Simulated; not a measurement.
**Cd16S15Cl: field-gradient calculation (part 1 of 4)**

Cd16S15Cl (defect cell, 32 atoms in the cell), computed with DFT, PBE, plane-wave PAW, default files, scalar-relativistic, spin-polarised.

The structure derives from an entry of the Crystallography Open Database. It belongs to a series of runs on one base structure; here: Cl on a S site, charge +0, host positions. Figures and captions count atoms from 1; the log counts them from 0 in places.

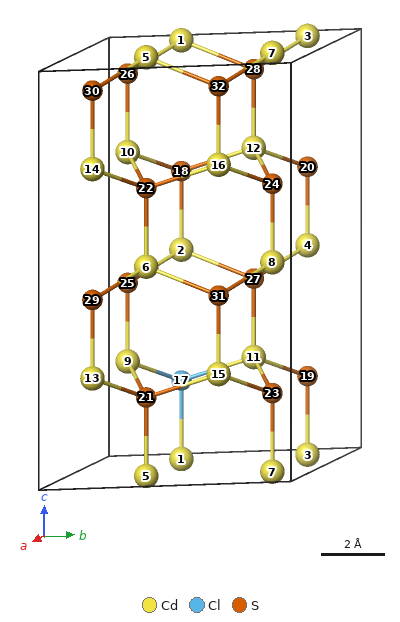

Fig. 1: The input geometry (ball-and-stick view of the cell of the calculation, seen slightly off an axis; atoms are numbered from 1 in the order of the input). An atom can appear more than once, as a periodic image. Near neighbours in the periodic cell (some may lie outside the picture): Cd has 1 Cl at 2.53 to 2.54 Å and 3 S at 2.53 to 2.54 Å; Cd has 4 S at 2.53 to 2.54 Å; Cl has 4 Cd at 2.53 to 2.54 Å; S has 4 Cd at 2.53 to 2.54 Å.

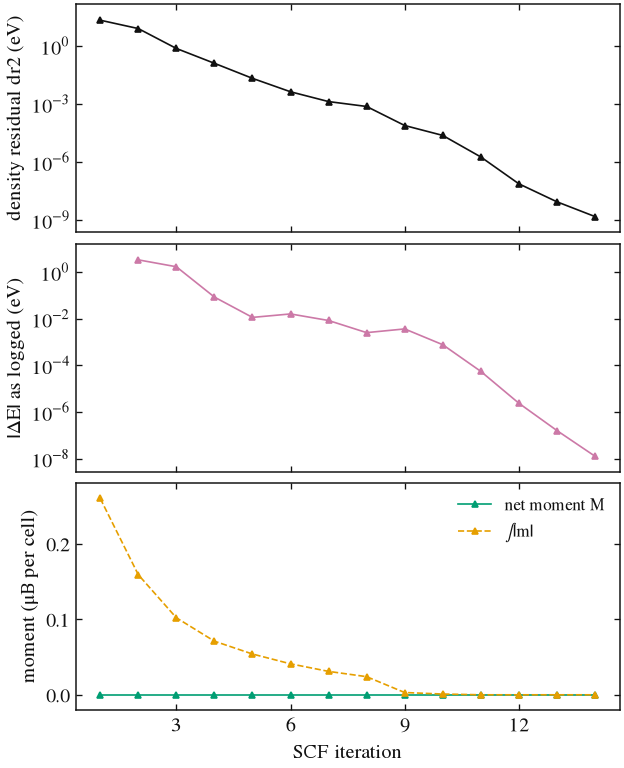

Fig. 2: Convergence of the self-consistent field: density residual dr2, size of the energy change and magnetic moment against the SCF iteration. The residual falls at every step. The net moment stays at 0.0 μB per cell, and ∫|m| falls to zero.

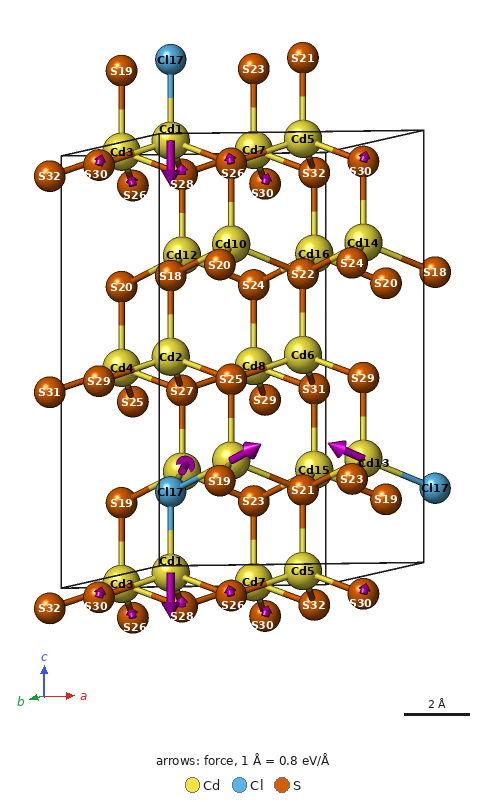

Fig. 3: Forces on the atoms as pink arrows (ball-and-stick view of the cell of the calculation, seen at an oblique angle; bonded neighbours outside the cell are drawn too; atoms are numbered from 1 in the order of the input); the smallest are left out. The largest act on Cd1 (1.16 eV/Å); Cd9, Cd11, Cd13 (1.03 eV/Å). The geometry is not a stationary point of this energy.

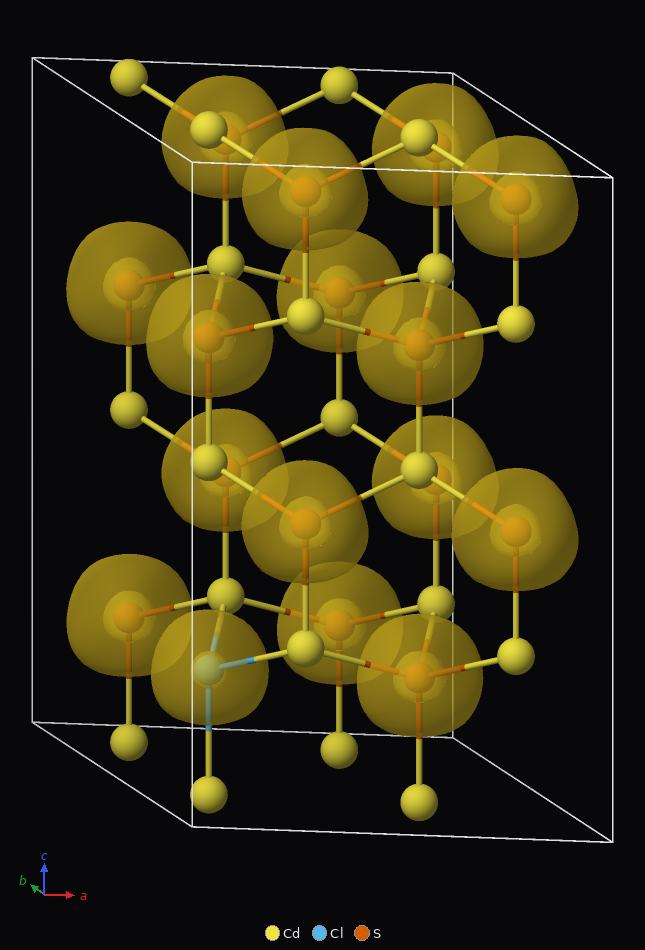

Fig. 4: Isosurface of the ELF at 0.65 (yellow), seen slightly off an axis. Only the valence region is drawn (cores and ρ < 0.01 e/Å³ removed). Sticks mark near contacts. The outline is the calculation cell. Values along the shortest contacts: Cd–S (2.53 Å): the ELF is about 0.35 at the midpoint. Cd–Cl (2.53 Å): the ELF peaks at about 0.85 in the valence shell of Cl, 0.8 Å from its nucleus, and drops to about 0.10 between the two atoms. The fields are those of the smooth PAW valence density.

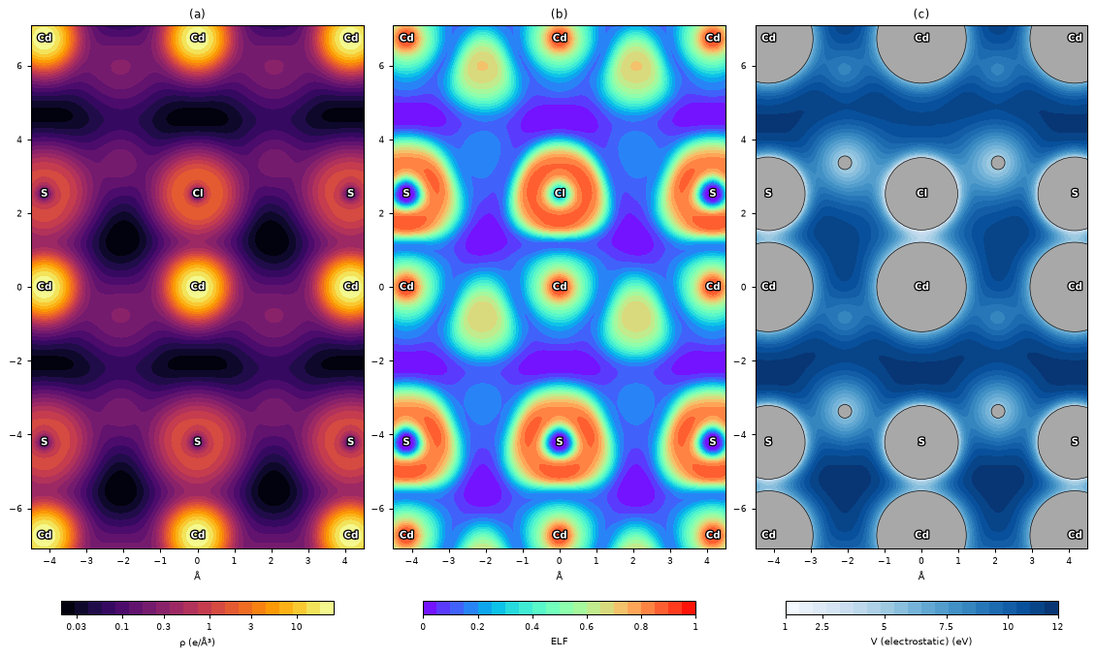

Fig. 5: (a) valence electron density; (b) ELF; (c) electrostatic potential (local pseudopotential plus Hartree) felt by an electron on the (010) plane of the calculation cell. Grey discs, where drawn, cover atomic cores. The section cuts through Cd, Cl and S sites. Cd–S (2.53 Å): ρ is about 0.42 e/Å³ halfway; the ELF is about 0.35 at the midpoint. Cd–Cl (2.53 Å): ρ at the midpoint is about 0.37 e/Å³; the ELF peaks at about 0.85 in the valence shell of Cl, 0.8 Å from its nucleus, and drops to about 0.10 between the two atoms. Away from the nuclei the density in this plane falls to 0.02 e/Å³ at its lowest. The strong features right at Cd lie inside the PAW spheres (semicore, d or f shells) and say nothing about bonding. Outside the cores the potential energy rises away from the atoms and is highest about 2.3 Å from the nearest atoms; outside the discs it spans about 10 eV, and its zero is arbitrary.

The input that produced these results follows, with the program's output.

## Input
```yaml
crystal:
  lattice:
    - [8.3, 0.0, 0.0]
    - [-4.15, 7.1880108514, 0.0]
    - [0.0, 0.0, 13.474]
  atoms:
    - { symbol: Cd, position: [0.1666666666, 0.3333333334, 0.0] }
    - { symbol: Cd, position: [0.1666666666, 0.3333333334, 0.5] }
    - { symbol: Cd, position: [0.1666666666, 0.8333333334, 0.0] }
    - { symbol: Cd, position: [0.1666666666, 0.8333333334, 0.5] }
    - { symbol: Cd, position: [0.6666666666, 0.3333333334, 0.0] }
    - { symbol: Cd, position: [0.6666666666, 0.3333333334, 0.5] }
    - { symbol: Cd, position: [0.6666666666, 0.8333333334, 0.0] }
    - { symbol: Cd, position: [0.6666666666, 0.8333333334, 0.5] }
    - { symbol: Cd, position: [0.3333333334, 0.1666666666, 0.25] }
    - { symbol: Cd, position: [0.3333333334, 0.1666666666, 0.75] }
    - { symbol: Cd, position: [0.3333333334, 0.6666666666, 0.25] }
    - { symbol: Cd, position: [0.3333333334, 0.6666666666, 0.75] }
    - { symbol: Cd, position: [0.8333333334, 0.1666666666, 0.25] }
    - { symbol: Cd, position: [0.8333333334, 0.1666666666, 0.75] }
    - { symbol: Cd, position: [0.8333333334, 0.6666666666, 0.25] }
    - { symbol: Cd, position: [0.8333333334, 0.6666666666, 0.75] }
    - { symbol: Cl, position: [0.1666666666, 0.3333333334, 0.1875], spin: 1.0 }
    - { symbol: S, position: [0.1666666666, 0.3333333334, 0.6875] }
    - { symbol: S, position: [0.1666666666, 0.8333333334, 0.1875] }
    - { symbol: S, position: [0.1666666666, 0.8333333334, 0.6875] }
    - { symbol: S, position: [0.6666666666, 0.3333333334, 0.1875] }
    - { symbol: S, position: [0.6666666666, 0.3333333334, 0.6875] }
    - { symbol: S, position: [0.6666666666, 0.8333333334, 0.1875] }
    - { symbol: S, position: [0.6666666666, 0.8333333334, 0.6875] }
    - { symbol: S, position: [0.3333333334, 0.1666666666, 0.4375] }
    - { symbol: S, position: [0.3333333334, 0.1666666666, 0.9375] }
    - { symbol: S, position: [0.3333333334, 0.6666666666, 0.4375] }
    - { symbol: S, position: [0.3333333334, 0.6666666666, 0.9375] }
    - { symbol: S, position: [0.8333333334, 0.1666666666, 0.4375] }
    - { symbol: S, position: [0.8333333334, 0.1666666666, 0.9375] }
    - { symbol: S, position: [0.8333333334, 0.6666666666, 0.4375] }
    - { symbol: S, position: [0.8333333334, 0.6666666666, 0.9375] }
magnetization:
  spin_polarized: true
kpoints:
  mp_grid: { grid: [3, 3, 2] }
scf:
  occupations: { method: fermi_dirac, width: 0.01 }
hamiltonian:
  xc: pbe
  pseudopotentials: { kind: paw }
output:
  forces: true
  stress: true
  populations: true
  efg:
    quadrupole_moments_barn: { Cl: -0.08112, S: -0.0694 }
    contact_densities: true
  write_density: true
  write_potential: true
  elf: true
  volumetric_format: npy
```

Launched with:
```bash
dft run input.yaml --threads 4 --pin off --max-ram 10240MiB --backend cpu --events-out ev --progress --plain --runs-dir out
```

## Log
```
Cd: output.efg is read without spin–orbit coupling, which moves field gradients at and beside such atoms by some per cent and up to a factor of two; PAW files take it under magnetization.noncollinear and magnetization.spin_orbit
Engine: dft, aarch64-unknown-linux-gnu
Pseudopotentials: kind: paw
Pseudopotential: Cd, paw, valence charge 20, recommended cutoff 420 eV (normal), Cd.paw
Pseudopotential: Cl, paw, valence charge 7, recommended cutoff 420 eV (normal), Cl.paw
Pseudopotential: S, paw, valence charge 6, recommended cutoff 420 eV (normal), S.paw
Functional definition: PBE
  parameter kappa = 0.804
  parameter beta = 0.06672455060314922
  exchange = pbe_x(kappa = kappa, mu = beta*pi^2/3)
  correlation = pbe_c(beta = beta)
Crystal: 32 atoms, lattice volume = 803.865 Å³
Basis set: ecut = 420 eV, 15669 PW (Γ), exchange–correlation on 120×120×192 points (8 copies of the dense FFT grid, shifted against one another)
Bands: 251, of which v1, the nominal top of the filled ones, is band 209 counted from 1 (208 counted from 0)
Symmetry: 6 space group operations
Space group: P3m1 (ITA 156), of the structure as read, at distance tolerance 9.3e-5 Å
Magnetic group: BNS 156.49 (UNI 1279), of the structure as read, at distance tolerance 9.3e-5 Å
k-points: 6 of 18 (time reversal used)
Non-local potential: Cd, projectors of the file, l = 0: 3, l = 1: 2, l = 2: 2, l = 3: 1
Non-local potential: Cl, projectors of the file, l = 0: 2, l = 1: 2, l = 2: 2
Non-local potential: S, projectors of the file, l = 0: 2, l = 1: 2, l = 2: 2
PAW form: soft (Blöchl's): semilocal exchange-correlation on the pseudo side does not see the compensation charge
PAW one-centre angular grid: Cd, 590 points (default); XC on 64 Gauss nodes
PAW one-centre angular grid: Cl, 110 points (default); XC on 64 Gauss nodes
PAW one-centre angular grid: S, 110 points (default); XC on 64 Gauss nodes
Initial density: superposition of atomic densities (chi_scale 0.1, normalization cell, long waves kept (reshape's long-wave potential 0.38 eV rms))
Starting moments: Σ|m| = 1 μB on 1 of 32 sites
Initial wavefunctions: pseudopotential atomic-orbital guess
Functional: x = pbe(κ = 0.804, μ = 0.2195149727645171), c = pbe(β = 0.06672455060314922)
```

Cost: the run behind this (32 atoms in its input) took 3 min of wall time on 4 threads of Arm Neoverse V1, with a peak memory of 4.5 GiB. The machine was shared with other jobs. The program was a development build.
